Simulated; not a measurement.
# AlHS (singlet): from Hartree-Fock to the top rungs at scale of all distances = 1.123, 6-31G, part 2 of 2

Gaussian basis; 6-31G, core rule «outside noble gas», up to 10 orbitals frozen. Earlier steps stand in the parts before.

### Step 14. Full CI

The input, in.yaml:

```yaml
crystal:
  periodic: [false, false, false]
  atoms:
    - {symbol: Al, position_ang: [0.000000, 0.000000, 0.160701]}
    - {symbol: S, position_ang: [0.000000, 0.000000, -2.083951]}
    - {symbol: H, position_ang: [0.000000, 0.000000, 1.923250]}
basis:
  gaussian: {orbitals: 6-31G}
correlation: {method: fci, electrons: outside_noble_gas}
```

On the command line:

```bash
dft run in.yaml --threads 1 --pin off --events-out ev --progress --plain --max-ram 2393MiB
```

What it wrote:

```text
Functional definition: HF
  name "HF"
  cite "Fock, Z. Phys. 61, 126 (1930) doi:10.1007/BF01340294"
  parent pbe
  exchange = exact_x
  correlation = 0
546 factors; integrals over basis functions are off by at most 8.3e-8 eV
mean field evaluation 1: about -17411.1760 eV, gradient 2.3e1 eV
mean field evaluation 2: about -17411.1774 eV, gradient 2.3e1 eV
mean field evaluation 4: about -17413.8909 eV, gradient 1.6e0 eV
mean field evaluation 8: about -17413.9158 eV, gradient 1.1e-1 eV
mean field -17413.91605467 eV, -639.9496114327 hartree, gradient 3.2e-6 eV, S^2 0.000000; 0 other end points of the search recorded, 0 dependent functions left out
10 core orbitals not correlated: weight in the atoms' cores, before any rotation towards them, 1.000 or more for the frozen orbitals, at most 0.000 for the correlated occupied ones
reference -17413.91605467 eV, -639.9496114327 hartree; 5, 5 occupied and 13, 13 virtual orbitals, 546 factors
state -17417.23057790 eV, -640.0714179148 hartree
Total energy: -17417.23057790 eV, -640.0714179148 hartree
```

Run time: 95 s. Hardware: 1 thread of Intel Xeon at 2.60GHz, shared host; peak memory 1.2 GiB.

From the report: 18,367,552 determinants, symmetry A1.

### Step 15. Natural occupations

Natural occupations of the FCI state about the gap (report; correlated orbitals 1 to 10): 1.988, 1.946, 1.933, 1.933, 1.923, 0.091, 0.064, 0.064, 0.024, 0.009. The count of effectively unpaired electrons, Σ n²(2 − n)², is 0.13; a single determinant of this spin has 0.

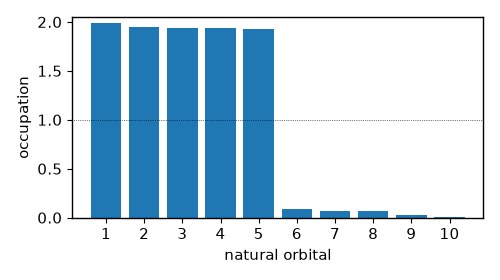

Natural occupations of the FCI state.

### Step 16. The ladder

The yardstick is full CI for this spin, exact in this basis with these frozen cores. Rows without a time are mean-field rows or come out of runs for another level: lower rungs of the coupled-cluster runs, CASSCF and MRCISD of the multireference runs, or the Hartree-Fock search.

Differences are taken before rounding.

```
                   method  energy from the lowest RHF (kJ/mol)  from FCI (kJ/mol)    time
                      RHF                                  0.0             +319.8        
                     RMP2                               -255.0              +64.9        
                     CISD                               -280.5              +39.3  0.45 s
                    RCCSD                               -299.7              +20.2        
                 RCCSD(T)                               -315.6               +4.3  0.27 s
                  BCCD(T)                               -316.3               +3.5  0.33 s
                   RCCSDT                               -319.9                0.0        
                   CISDTQ                               -316.9               +2.9   2.4 s
                RCCSDT(Q)                               -320.9               -1.1  0.99 s
                  RCCSDTQ                               -320.3               -0.5     9 s
              CASSCF pair                                -50.8             +269.0        
              NEVPT2 pair                               -258.9              +60.9     1 s
              MRCISD pair                               -290.0              +29.8        
            MRCISD+Q pair                               -315.1               +4.7   1.3 s
           CASSCF valence                               -235.7              +84.1        
           NEVPT2 valence                               -295.8              +24.0   3.2 s
           MRCISD valence                               -316.9               +2.9        
         MRCISD+Q valence                               -318.7               +1.1   4.8 s
MRCISD+Q(relaxed) valence                               -319.9               -0.1     6 s
                      FCI                               -319.8                  0    95 s
```

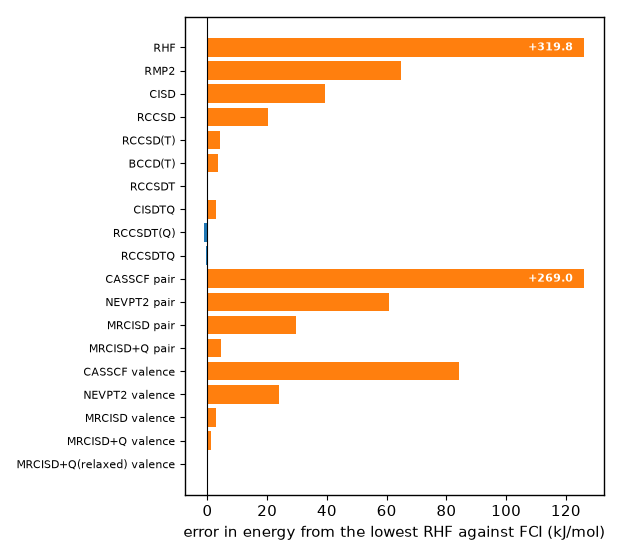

Error of each method against FCI. Bars with a number in them are cut short.

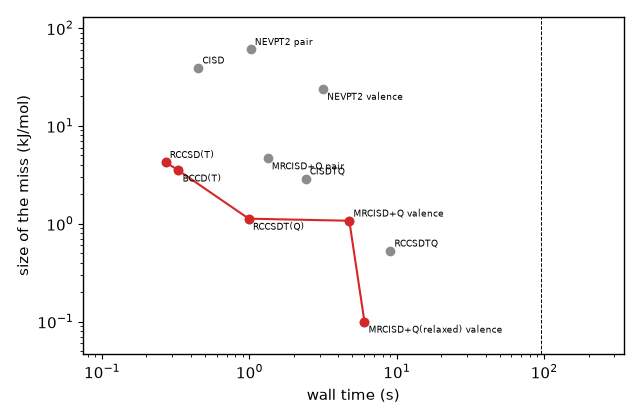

Miss against cost. Red marks the levels that no quicker level drawn beats (of those quicker than the yardstick), and the dashed line is the time of FCI. Misses under 0.1 kJ/mol are drawn at that value. Times are from a shared host.

### Step 17. Outcome

The summary covers parts 1 to 2.

```
                         quantity                                                                                                     value
          FCI from the RHF energy                                                                                                -3.3146 eV
                    RMP2 from FCI                                                                                              +64.9 kJ/mol
                   RCCSD from FCI                                                                                              +20.2 kJ/mol
                RCCSD(T) from FCI                                                                                               +4.3 kJ/mol
               RCCSDT(Q) from FCI                                                                                               -1.1 kJ/mol
             NEVPT2 pair from FCI                                                                                              +60.9 kJ/mol
           MRCISD+Q pair from FCI                                                                                               +4.7 kJ/mol
          NEVPT2 valence from FCI                                                                                              +24.0 kJ/mol
levels within 1 kcal/mol (43 meV)  BCCD(T), RCCSDT, CISDTQ, RCCSDT(Q), RCCSDTQ, MRCISD valence, MRCISD+Q valence, MRCISD+Q(relaxed) valence
                    T1 diagnostic                                                                                                     0.046
   effectively unpaired electrons                                                                                                      0.13
```

RCCSD(T) lands +4.3 kJ/mol from the yardstick (1.3 % of the correlation energy). RCCSDT(Q), RCCSDTQ fall below full CI, which methods that aren't variational can do. The occupations are near whole numbers, but T1 = 0.046 shows that the orbitals relax strongly. Of the multireference levels listed MRCISD+Q(relaxed) valence comes nearest in total energy (-0.1 kJ/mol), which doesn't show that its space is the better one. These misses are within one basis, not against nature.

For cost: MRCISD+Q(relaxed) valence gets within 0.1 kJ/mol in 6 s, where FCI took 95 s; the quickest level in the cost chart, RCCSD(T), takes 0.27 s and misses by 4.3 kJ/mol.
